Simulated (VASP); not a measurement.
# InNi2SbO6 with PBEsol + U: from relaxation to properties, part 2 of 2

Wanted: the relaxed cell of InNi2SbO6 and its properties. The start is a computed cell from the Materials Project.

VASP 6.6.1; PBEsol, DFT+U (Ni d 5 eV), spin-polarised from an antiferromagnetic start; plane waves and PAW (In_d, Ni, Sb, O).

Still holding for the runs below: The magnetic state follows from one typed start and may not be the lowest.

So far, gap on the k-mesh (eV): step 2 (full relaxation (PBEsol + U)) 1.58; step 6 (density of states (PBEsol + U)) 1.57.

### 7. Vibrations at Γ (PBEsol + U)

Zone-centre modes test whether the atoms sit at a minimum within this cell. IBRION = 6 takes the force constants from differences of forces between displaced cells, so the forces must be tight.

INCAR reads:

```
SYSTEM = InNi2SbO6
PREC = Accurate
ENCUT = 520
EDIFF = 1E-08
NELM = 100
ISMEAR = 0
SIGMA = 0.05
LREAL = .FALSE.
ALGO = Normal
GGA = PS
NBANDS = 53
ISPIN = 2
MAGMOM = 0.003 1.701 -1.707 -0.003 0.005 0.005 0.005 -0.004 -0.004 -0.004
LDAU = .TRUE.
LDAUTYPE = 2
LDAUL = -1 2 -1 -1
LDAUU = 0 5 0 0
LDAUJ = 0 0 0 0
LDAUPRINT = 1
LASPH = .TRUE.
LMAXMIX = 4
LORBIT = 11
LWAVE = .FALSE.
LCHARG = .FALSE.
KPAR = 8
IBRION = 6
NFREE = 2
POTIM = 0.015
ISIF = 2
NSW = 1
```

POSCAR reads:

```
InNi2SbO6
1.0
    2.5991060350      1.5006419776      4.6602525691
   -2.5991470921      1.5005708647      4.6602525691
    0.0000410571     -3.0012128423      4.6602525691
In Ni Sb O
1 2 1 6
Direct
    0.2065022235      0.2065022235      0.2065022235
    0.9995977795      0.9995977795      0.9995977795
    0.4944975019      0.4944975019      0.4944975019
    0.6966819362      0.6966819362      0.6966819362
    0.7827743529      0.0912585939      0.4079672835
    0.0912585939      0.4079672835      0.7827743529
    0.4079672835      0.7827743529      0.0912585939
    0.2966428013      0.8790321600      0.6214436973
    0.8790321600      0.6214436973      0.2966428013
    0.6214436973      0.2966428013      0.8790321600
```

KPOINTS reads:

```
Automatic mesh
0
Gamma
6 6 6
0 0 0
```

PAW data sets: In_d, Ni, Sb and O (PBE family, release 64).

The run is started by

```
$ mpirun -np 8 vasp_std
```

Run time: 47 min. Hardware: 8 MPI ranks of Intel Xeon 6975P-C (Granite Rapids), shared host; peak memory 13 GiB; 5.9 h of CPU time.

The last energy, forces, stress and levels in OUTCAR belong to the last displaced cell, not to the cell of POSCAR.

This step gave:

| Property | Result |
| --- | --- |
| bands | 53 |
| irreducible k-points | 40 |
| pressure of the cell | -0.01097 GPa |
| largest force of the cell | 0.006620 eV/Å |

Transverse limit, no LO-TO splitting. Modes at Γ, with each element's share of the kinetic energy:

```
mode  frequency (cm⁻¹)  symmetry  In %  Ni %  Sb %  O %
   1              -0.2  acoustic    26    26    27   21
   2              -0.2  acoustic    26    26    27   21
   3              -0.1  acoustic    25    26    27   21
   4             152.4         A    53    29    13    6
   5             183.5         E    62    15    16    7
   6             183.5         E    62    15    16    7
   7             198.5         A    12    61    19    8
   8             219.3         E     3    80    14    4
   9             219.3         E     3    80    14    4
  10             266.7         E     3    54    20   23
  11             266.7         E     3    54    20   23
  12             273.5         A     6    58    12   24
  13             297.9         E     2    10     4   84
  14             297.9         E     2    10     4   84
  15             331.6         A     2    19    20   58
  16             338.1         E     2     5     8   86
  17             338.1         E     2     5     8   86
  18             400.6         A     2     0     3   95
  19             412.5         E     1     7     2   90
  20             412.5         E     1     7     2   90
  21             437.0         A     0     5     0   95
  22             467.9         E     1     4     4   92
  23             467.9         E     1     4     4   92
  24             515.3         A     0     1     1   98
  25             540.8         E     1     0     1   97
  26             540.8         E     1     0     1   97
  27             593.3         A     0     0     5   95
  28             630.9         E     1     0     4   95
  29             630.9         E     1     0     4   95
  30             666.9         A     0     0     0  100
```

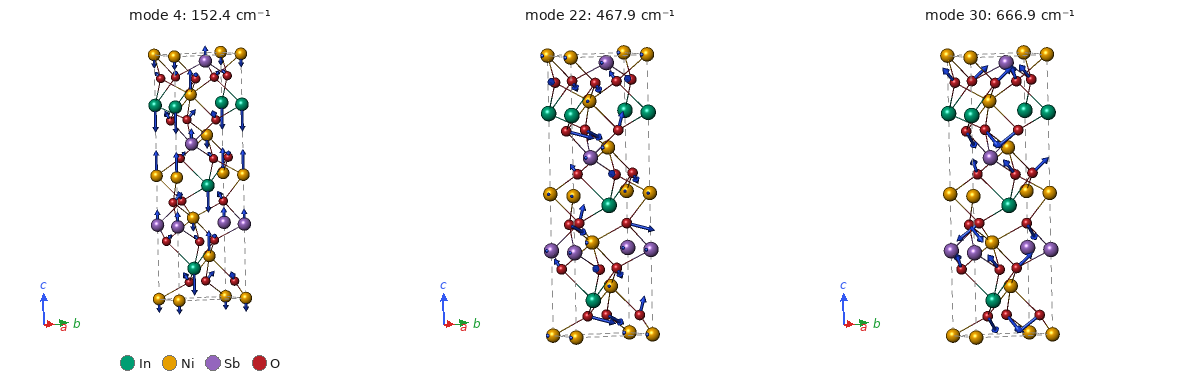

Displacement patterns of modes 4, 22 and 30 at Γ; arrows are exaggerated. Bonds to atoms that aren't drawn are left out. Some periodic images of atoms are drawn too.

The three acoustic modes lie within 0.2 cm⁻¹ of zero, and all others are real. By the characters of their eigenvectors the optical modes sort into (cm⁻¹) Raman active: A 152, E 184, A 199, E 219, E 267, A 274, E 298, A 332, E 338, A 401 and more; infrared active: A 152, E 184, A 199, E 219, E 267, A 274, E 298, A 332, E 338, A 401 and more.

### 8. Volume scan with PBEsol + U, volume scale 0.94

An equation of state needs energies on both sides of the minimum, all on one mesh and cutoff.

INCAR, as its differences from that of step 7:

```diff
@@ -3,3 +3,3 @@
 ENCUT = 520
-EDIFF = 1E-08
+EDIFF = 1E-06
 NELM = 100
@@ -25,6 +25,2 @@
 KPAR = 8
-IBRION = 6
-NFREE = 2
-POTIM = 0.015
 ISIF = 2
-NSW = 1
```

POSCAR, as its differences from that of step 7:

```diff
@@ -2,5 +2,5 @@
 1.0
-    2.5991060350      1.5006419776      4.6602525691
-   -2.5991470921      1.5005708647      4.6602525691
-    0.0000410571     -3.0012128423      4.6602525691
+    2.5460481670      1.4700080354      4.5651186798
+   -2.5460883859      1.4699383742      4.5651186798
+    0.0000402190     -2.9399464096      4.5651186798
 In Ni Sb O
```

KPOINTS is that of step 7.

The run is started by

```
$ mpirun -np 8 vasp_std
```

The job ended after 49 s (8 MPI ranks; peak memory 4.2 GiB; 6.4 min of CPU time).

The scan keeps the cell's shape and the fractional positions fixed.

This step gave:

```
SCF cycles                     : 21
free energy (TOTEN)            : -60.1698 eV
Fermi energy                   : 7.097 eV
pressure                       : 13.95 GPa
valence top at k               : -0.3333, 0.1667, 0
gap on the k-mesh              : 1.938 eV
least direct gap on the k-mesh : 2.032 eV
```

Force by atom:

```
atom  x (eV/Å)  y (eV/Å)  z (eV/Å)   size
 In1     0.000     0.000     0.054  0.054
 Ni2     0.000     0.000    -0.022  0.022
 Ni3     0.000     0.000    -0.111  0.111
 Sb4     0.000     0.000     0.289  0.289
  O5    -0.252     0.215     0.148  0.363
  O6     0.312     0.110     0.148  0.363
  O7    -0.061    -0.326     0.148  0.363
  O8    -0.254    -0.192    -0.219  0.386
  O9    -0.039     0.316    -0.219  0.386
 O10     0.293    -0.124    -0.219  0.386
```

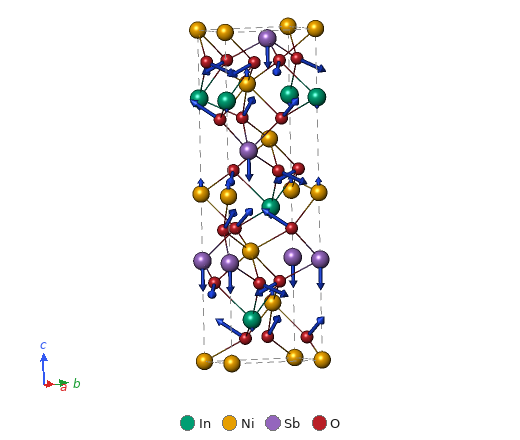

Force as arrows, the longest 0.386 eV/Å. Bonds to atoms that aren't drawn are left out. Some periodic images of atoms are drawn too.

The pressure here is 13.95 GPa.

### 9. Volume scan with PBEsol + U, volume scale 0.96

INCAR is that of step 8.

POSCAR, as its differences from that of step 8:

```diff
@@ -2,5 +2,5 @@
 1.0
-    2.5460481670      1.4700080354      4.5651186798
-   -2.5460883859      1.4699383742      4.5651186798
-    0.0000402190     -2.9399464096      4.5651186798
+    2.5639786744      1.4803605458      4.5972684621
+   -2.5640191766      1.4802903940      4.5972684621
+    0.0000405022     -2.9606509397      4.5972684621
 In Ni Sb O
```

KPOINTS is that of step 8.

The run is started by

```
$ mpirun -np 8 vasp_std
```

Run time: 60 s. Hardware: 8 MPI ranks; peak memory 4.5 GiB.

This step gave:

| Property | Result |
| --- | --- |
| free energy (TOTEN) | -60.3270 eV |
| Fermi energy | 6.795 eV |
| pressure | 8.759 GPa |
| gap on the k-mesh | 1.811 eV |
| least direct gap on the k-mesh | 1.907 eV |

Force by atom:

```csv
atom,x (eV/Å),y (eV/Å),z (eV/Å),size
In1,0.000,0.000,0.035,0.035
Ni2,0.000,0.000,-0.013,0.013
Ni3,0.000,0.000,-0.074,0.074
Sb4,0.000,0.000,0.182,0.182
O5,-0.157,0.136,0.094,0.228
O6,0.196,0.068,0.094,0.228
O7,-0.039,-0.204,0.094,0.228
O8,-0.161,-0.122,-0.138,0.245
O9,-0.025,0.201,-0.138,0.245
O10,0.186,-0.079,-0.138,0.245
```

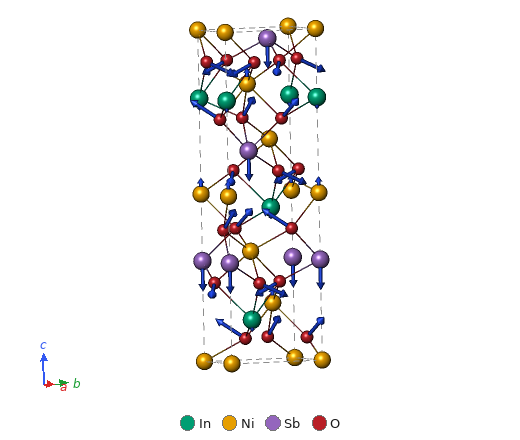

Force as arrows, the longest 0.245 eV/Å. Bonds to atoms that aren't drawn are left out. Some periodic images of atoms are drawn too.

The pressure falls from 13.95 to 8.76 GPa.

### 10. Volume scan with PBEsol + U, volume scale 0.98

INCAR is that of step 9.

POSCAR, as its differences from that of step 9:

```diff
@@ -2,5 +2,5 @@
 1.0
-    2.5639786744      1.4803605458      4.5972684621
-   -2.5640191766      1.4802903940      4.5972684621
-    0.0000405022     -2.9606509397      4.5972684621
+    2.5816618447      1.4905702515      4.6289747638
+   -2.5817026263      1.4904996158      4.6289747638
+    0.0000407815     -2.9810698673      4.6289747638
 In Ni Sb O
```

KPOINTS is that of step 9.

The run is started by

```
$ mpirun -np 8 vasp_std
```

Wall time 62 s (8 MPI ranks); peak memory 4.5 GiB; 8.1 min of CPU time.

The pressure falls from 8.76 to 4.13 GPa.

The run ends at a pressure of 4.13 GPa, with forces up to 0.12 eV/Å.

### 11. Volume scan with PBEsol + U, volume scale 1

INCAR is that of step 10.

POSCAR, as its differences from that of step 10:

```diff
@@ -2,5 +2,5 @@
 1.0
-    2.5816618447      1.4905702515      4.6289747638
-   -2.5817026263      1.4904996158      4.6289747638
-    0.0000407815     -2.9810698673      4.6289747638
+    2.5991060350      1.5006419776      4.6602525691
+   -2.5991470921      1.5005708647      4.6602525691
+    0.0000410571     -3.0012128423      4.6602525691
 In Ni Sb O
```

KPOINTS is that of step 10.

The run is started by

```
$ mpirun -np 8 vasp_std
```

The job ended after 64 s (8 MPI ranks; peak memory 4.6 GiB).

The pressure falls from 4.13 to -0.01 GPa.

The run ends at a pressure of -0.01 GPa, with forces up to 0.0066 eV/Å.

### 12. Volume scan with PBEsol + U, volume scale 1.02

INCAR is that of step 11.

POSCAR, as its differences from that of step 11:

```diff
@@ -2,5 +2,5 @@
 1.0
-    2.5991060350      1.5006419776      4.6602525691
-   -2.5991470921      1.5005708647      4.6602525691
-    0.0000410571     -3.0012128423      4.6602525691
+    2.6163191594      1.5105802936      4.6911160683
+   -2.6163604884      1.5105087097      4.6911160683
+    0.0000413290     -3.0210890033      4.6911160683
 In Ni Sb O
```

KPOINTS is that of step 11.

The run is started by

```
$ mpirun -np 8 vasp_std
```

It took 65 s on 8 MPI ranks; peak memory 4.6 GiB.

The pressure falls from -0.01 to -3.70 GPa.

The run ends at a pressure of -3.70 GPa, with forces up to 0.10 eV/Å.

### 13. Volume scan with PBEsol + U, volume scale 1.04

INCAR is that of step 12.

POSCAR, as its differences from that of step 12:

```diff
@@ -2,5 +2,5 @@
 1.0
-    2.6163191594      1.5105802936      4.6911160683
-   -2.6163604884      1.5105087097      4.6911160683
-    0.0000413290     -3.0210890033      4.6911160683
+    2.6333087209      1.5203895314      4.7215787146
+   -2.6333503183      1.5203174827      4.7215787146
+    0.0000415974     -3.0407070140      4.7215787146
 In Ni Sb O
```

KPOINTS is that of step 12.

The run is started by

```
$ mpirun -np 8 vasp_std
```

Elapsed: 67 s, on 8 MPI ranks; peak memory 4.6 GiB; 8.7 min of CPU time.

The pressure falls from -3.70 to -6.99 GPa.

The run ends at a pressure of -6.99 GPa, with forces up to 0.20 eV/Å.

### 14. Volume scan with PBEsol + U, volume scale 1.06

A prediction first. A parabola through the 6 pressures of evenly scaled cells so far, P = -0.02 -196.1 t +475 t² GPa with t = ln(V/V₁) and V₁ the volume at scale 1, gives -9.84 GPa at t = +0.0583.

INCAR is that of step 13.

POSCAR, as its differences from that of step 13:

```diff
@@ -2,5 +2,5 @@
 1.0
-    2.6333087209      1.5203895314      4.7215787146
-   -2.6333503183      1.5203174827      4.7215787146
-    0.0000415974     -3.0407070140      4.7215787146
+    2.6500818401      1.5300738022      4.7516532752
+   -2.6501237025      1.5300012946      4.7516532752
+    0.0000418623     -3.0600750968      4.7516532752
 In Ni Sb O
```

KPOINTS is that of step 13.

The run is started by

```
$ mpirun -np 8 vasp_std
```

Elapsed: 68 s, on 8 MPI ranks; peak memory 4.6 GiB.

The pressure falls from -6.99 to -9.93 GPa. The parabola predicted -9.84 GPa, +0.10 GPa off.

### 15. The series together

Times are for 8 MPI ranks of Intel Xeon 6975P-C (Granite Rapids), shared host. Results by setting:

```
no.  volume scale  energy above the lowest point (meV/atom)  pressure (GPa)  gap on the k-mesh (eV)  time  memory (GiB)
  1          0.94                                     27.83           13.95                   1.938  49 s           4.2
  2          0.96                                     12.11           8.759                   1.811  60 s           4.5
  3          0.98                                      3.07           4.127                   1.692  62 s           4.5
  4             1                                         0       -0.005509                   1.578  64 s           4.6
  5          1.02                                      2.26          -3.701                   1.470  65 s           4.6
  6          1.04                                      9.28          -6.994                   1.368  67 s           4.6
  7          1.06                                     20.54          -9.933                   1.271  68 s           4.6
```

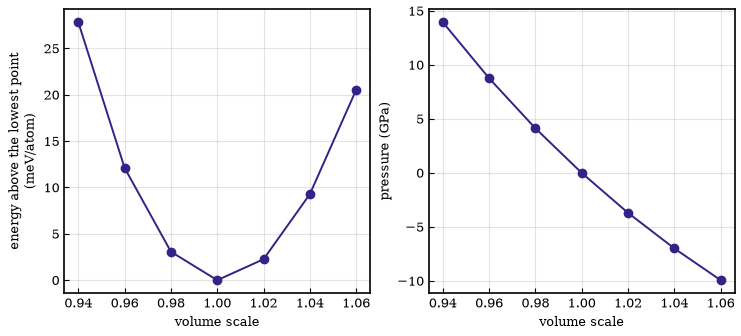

The series as plots.

### 16. Fit for PBEsol + U

This step: Birch-Murnaghan fit, PBEsol, DFT+U (Ni d 5 eV); plane waves and PAW (VASP 6.6.1).

No new run; the numbers come from the runs before.

Numbers from this step:

| Item | Value |
| --- | --- |
| pressure derivative of the bulk modulus | 4.666 |
| r.m.s. error of the fit | 1.72e-6 eV/atom |
| minimum inside the sampled range | yes |
| bulk modulus | 194.4 GPa |
| equilibrium volume of the fit | 10.92 Å³/atom |

The energy above the fitted minimum by volume:

```csv
volume (Å³/atom),energy above the fitted minimum (eV/atom)
10.251,0.0278
10.470,0.0121
10.688,0.00308
10.906,7.3e-6
11.124,0.00227
11.342,0.00929
11.560,0.0205
```

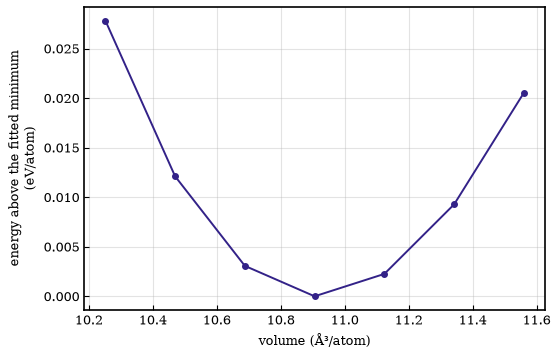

Energy above the fitted minimum against volume.

The fitted volume lies +0.11 % from the relaxed one. At a finite cutoff and mesh the minimum of the energy and the zero of the stress don't quite coincide, and the relaxation stops at a threshold. The atoms bear forces along the scan, since they were held; freeing them would lower the modulus.

### 17. Optical spectrum (PBEsol + U)

This step: PBEsol, DFT+U (Ni d 5 eV), spin-polarised from an antiferromagnetic start; plane waves and PAW (In_d, Ni, Sb, O) (VASP 6.6.1).

LOPTICS sums transitions from filled to empty bands. The mesh is finer than in the run before. NBANDS is raised for it.

INCAR, as its differences from that of step 14:

```diff
@@ -10,3 +10,3 @@
 GGA = PS
-NBANDS = 53
+NBANDS = 117
 ISPIN = 2
@@ -25,2 +25,4 @@
 KPAR = 8
-ISIF = 2
+LOPTICS = .TRUE.
+NEDOS = 1500
+CSHIFT = 0.1
```

POSCAR, as its differences from that of step 14:

```diff
@@ -2,5 +2,5 @@
 1.0
-    2.6500818401      1.5300738022      4.7516532752
-   -2.6501237025      1.5300012946      4.7516532752
-    0.0000418623     -3.0600750968      4.7516532752
+    2.5991060350      1.5006419776      4.6602525691
+   -2.5991470921      1.5005708647      4.6602525691
+    0.0000410571     -3.0012128423      4.6602525691
 In Ni Sb O
```

KPOINTS reads:

```
Automatic mesh
0
Gamma
9 9 9
0 0 0
```

The run is started by

```
$ mpirun -np 8 vasp_std
```

Run time: 6.4 min. Hardware: 8 MPI ranks; peak memory 30 GiB.

These are independent-particle spectra without excitons or local fields, and fine structure depends on the mesh and on CSHIFT.

This step gave:

```
SCF cycles                     : 21
bands                          : 117
irreducible k-points           : 125
free energy (TOTEN)            : -60.4481 eV
Fermi energy                   : 6.100 eV
pressure                       : -0.009164 GPa
valence top at k               : -0.4444, 0, -0.1111
gap on the k-mesh              : 1.568 eV
least direct gap on the k-mesh : 1.676 eV
```

The imaginary dielectric function has structure finer than the step of the table below, so its rows give means over 2 eV, whole bins alone (the curve runs from 0 to 25.0 eV). Peaks (eV: height): xx 5.4: 4.81, 8.9: 3.95; zz 5.0: 4.13, 9.8: 3.60, 13.9: 3.36.

The imaginary dielectric function by photon energy; means over each step:

```csv
photon energy (eV),xx,zz
2,0.391,0.427
4,3.06,2.93
6,3.85,3.33
8,3.63,3.06
10,3.33,3.30
12,2.83,2.90
14,2.92,3.19
16,2.57,2.70
18,1.61,1.58
20,0.915,0.982
22,0.679,0.708
```

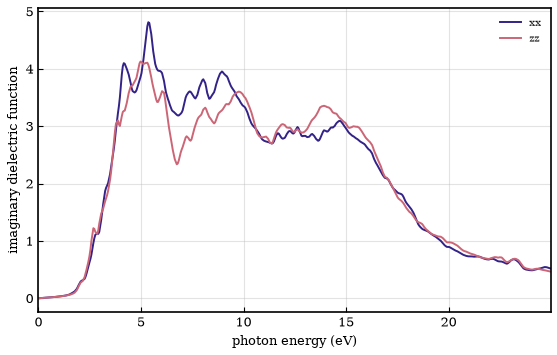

Imaginary dielectric function, plotted against photon energy.

The real dielectric function by photon energy:

```
photon energy (eV)      xx       zz
                 0    5.19     5.00
                 1    5.33     5.13
                 2    5.92     5.74
                 3    6.68     6.28
                 4    6.51     5.76
                 5    5.02     4.35
                 6    3.13     3.10
                 7    3.26     3.27
                 8    2.74     3.06
                 9    2.09     2.69
                10    1.37     1.82
                11    1.31     1.63
                12    1.40     1.55
                13    1.09     1.46
                14   0.939    0.942
                15   0.317    0.328
                16  -0.124   -0.195
                17  -0.369   -0.499
                18  -0.500   -0.482
                19  -0.336   -0.324
                20  -0.170   -0.147
                21  0.0255  -0.0430
                22   0.154    0.142
                23   0.271    0.212
                24   0.299    0.234
```

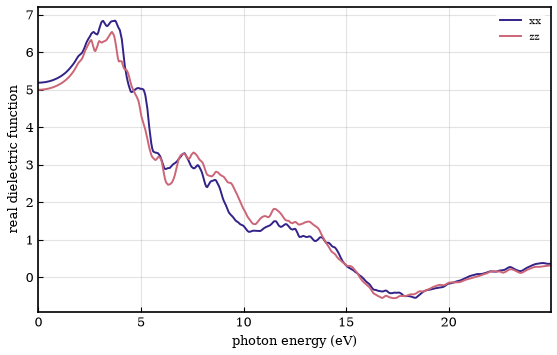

Real dielectric function against photon energy.

### 18. Total energy, forces and stress (PBEsol + U), changed input

A single point gives energy, forces and stress at these settings. Some settings are moved from the usual, to see what they do.

INCAR, as its differences from that of step 17:

```diff
@@ -2,3 +2,3 @@
 PREC = Accurate
-ENCUT = 520
+ENCUT = 450
 EDIFF = 1E-06
@@ -10,3 +10,3 @@
 GGA = PS
-NBANDS = 117
+NBANDS = 53
 ISPIN = 2
@@ -25,4 +25,2 @@
 KPAR = 8
-LOPTICS = .TRUE.
-NEDOS = 1500
-CSHIFT = 0.1
+ISIF = 2
```

POSCAR is that of step 17.

KPOINTS reads:

```
Automatic mesh
0
Gamma
6 6 6
0 0 0
```

The run is started by

```
$ mpirun -np 8 vasp_std
```

Elapsed: 48 s, on 8 MPI ranks; peak memory 3.9 GiB.

The cutoff falls from 520 to 450 eV, which shrinks the basis; the stress suffers most (Pulay stress), and PAW energies need not rise evenly as the basis shrinks.

Numbers from this step:

| Item | Value |
| --- | --- |
| SCF cycles | 22 |
| bands | 53 |
| irreducible k-points | 40 |
| free energy (TOTEN) | -60.4640 eV |
| Fermi energy | 6.130 eV |
| pressure | -1.361 GPa |
| valence top at k | -0.3333, 0.1667, 0 |
| gap on the k-mesh | 1.578 eV |

Against the sound run “volume scan with PBEsol + U”, the energy at zero smearing moves by -1.6 meV an atom, the pressure by -1.36 GPa and the gap by +0.00 eV.

### 19. What came out

| Quantity | Value |
| --- | --- |
| relaxed volume | 10.91 Å³/atom |
| relaxed conventional cell a, b, c | 5.198, 5.198, 13.981 Å; angles 90.0, 90.0, 120.0° |
| space group after relaxing, within 0.02 Å | R3 (No. 146) |
| moment of the cell (9×9×9 mesh) | 0 μB |
| largest site moment (9×9×9 mesh) | -1.71 μB on Ni3 |
| band gap | 1.58 eV, indirect (least direct gap of that run 1.68 eV) |
| gap among the points of the DOS mesh alone, an upper bound | 1.57 eV |
| highest zone-centre mode | 667 cm⁻¹ |
| bulk modulus from the fit | 194 GPa |
| volume from the fit | 10.9 Å³/atom |
| strongest peak of ε2, mean over directions | 5.36 eV |
| ε1 at zero frequency, no local fields, mean | 5.12 |

What this shows: With PBEsol + U, InNi2SbO6 relaxes to 10.91 Å³/atom in space group R3, has an indirect gap of 1.58 eV, keeps moments of up to 1.71 μB (9×9×9 mesh) and has a bulk modulus of 194 GPa at fixed shape and positions, an upper bound. Bands along the symmetry lines (PBEsol + U), spin up: On this path the gap is indirect, 1.58 eV, with the valence top between L and B1 and the conduction bottom at Γ. The least direct gap is 1.68 eV. Bands along the symmetry lines (PBEsol + U), spin down: The path shows an indirect gap of 1.62 eV (valence top at L, conduction bottom at Γ). The least direct gap is 1.79 eV. Vibrations at Γ (PBEsol + U): The highest mode in this list at Γ, 666.9 cm⁻¹, is mostly motion of O (100 % of the kinetic energy). Spin-orbit coupling is left out, and with elements this heavy it would split and shift bands near the edges, and it can change the kind of a small gap. Only the typed magnetic starts were tried, so the magnetic ground state may differ and with it the other results. Modes at Γ alone can't show that the crystal is stable at other wave vectors, and the LO-TO splitting is not included. No search among competing phases was made, and a listed structure need not be the one stable at ambient conditions. All values are for a static lattice at zero temperature.

Comparison with the measured values:

| quantity | measured | PBEsol, DFT+U |
| --- | --- | --- |
| moment of Ni (spin part, within the PAW sphere) (μB) | 1.89 | 1.71 (-9.7 %) |

Measured values from arxiv:1304.0474 (2013).

How well it matches: The moment of Ni is off by -9.7 %.

[Lines on the potential files, build, host, timing and source positions are cut from VASP's logs without a mark.]

[Logs are printed without paths, hosts, clocks, repeated set-up lines and the standing remarks that a program may print on its own settings, such as how far it seeks lower states.]

[Hosts, paths, dates, database ids (printed as entryN), source tags and the programs' standing remarks are cut or masked in the printed files.]

[A measured line is paired with the nearest computed mode of its activity, which favours agreement.]

[In band tables of VASP the shares of atoms and orbitals are scaled to a sum of 1 inside the atoms' spheres.]
